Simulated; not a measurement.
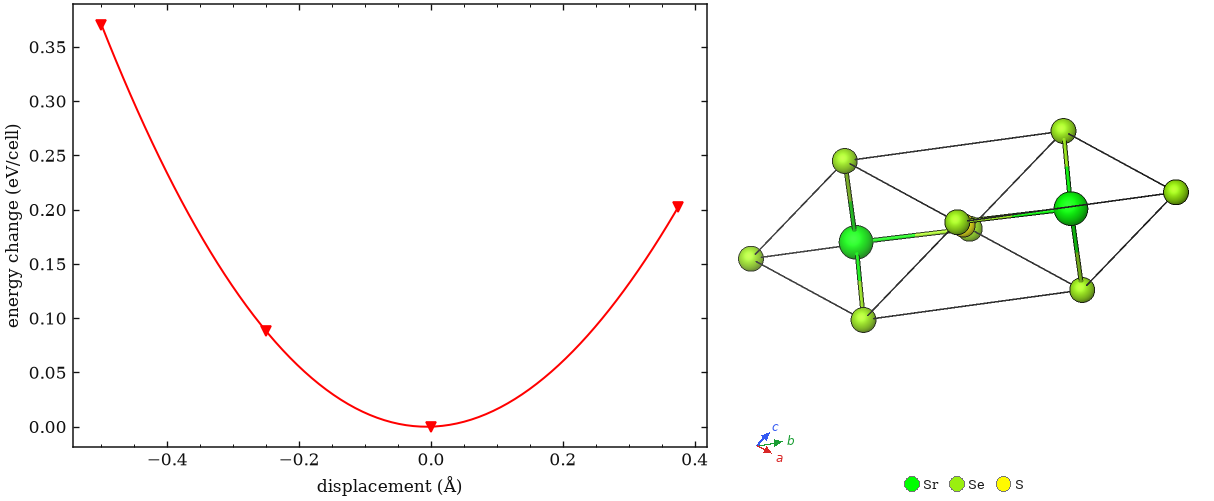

The picture above shows the energy change against displacement for Sr₂SeS, space group R-3m (No. 166). The cell is drawn beside the plot.

Starting cell:
```yaml
crystal:
  lattice:
    - [2.17815, 1.25756, 7.12217]
    - [-2.17815, 1.25756, 7.12217]
    - [0.00000, -2.51511, 7.12217]
  atoms:
    - { symbol: Sr, position: [0.24718, 0.24718, 0.24718] }
    - { symbol: Sr, position: [0.75282, 0.75282, 0.75282] }
    - { symbol: Se, position: [0.00000, 0.00000, 0.00000] }
    - { symbol: S, position: [0.50000, 0.50000, 0.50000] }
```

Calculation: all atoms of one element of a crystal moved along a line, all else fixed, by plane-wave density functional theory with PAW datasets, free energies less that of the undisturbed cell, pressure positive in compression; scalar-relativistic. Level: PBEsol, no spin polarisation.

```tsv
setting	value
wave cutoff	420 eV
k mesh	9×9×9
occupations	Gaussian
smearing width	0.05 eV
k shift	(0, 0, 0) (mesh steps)
start	as given
moved element	S
direction	(1, 0, 0) (Cartesian unit vector)
```

From this curve and the settings, what does the calculation give for the force along the direction (sum over moved atoms), pressure and gap on the k mesh at the same points?

The force along the direction (sum over moved atoms) falls from 1.58 eV/Å at displacement −0.500 Å to −1.12 eV/Å at 0.375 Å, and changes sign near 0.00 Å. The pressure goes from 0.045 GPa at displacement −0.500 Å to −0.762 GPa at 0.375 Å, not monotonically, with a low of −1.790 GPa at 0.000 Å. The gap on the k mesh stays open and runs from 2.428 eV at displacement −0.500 Å to 2.342 eV at 0.375 Å, with its least value, 2.220 eV, at 0.000 Å.

| displacement (Å) | force along the direction (sum over moved atoms) (eV/Å) | pressure (GPa) | gap on the k mesh (eV) |
| --- | --- | --- | --- |
| −0.500 | 1.58 | 0.045 | 2.428 |
| −0.250 | 0.72 | −1.335 | 2.276 |
| 0.000 | 0.00 | −1.790 | 2.220 |
| 0.375 | −1.12 | −0.762 | 2.342 |

Keep in mind: odd k mesh can miss points on the zone edge; reference crystal is not relaxed.

Cost: 4 of the runs behind this (PBEsol single point; inputs of 4 atoms) took 4.7 to 19 s of wall time each, on one thread (processor not recorded). The program was a development build.
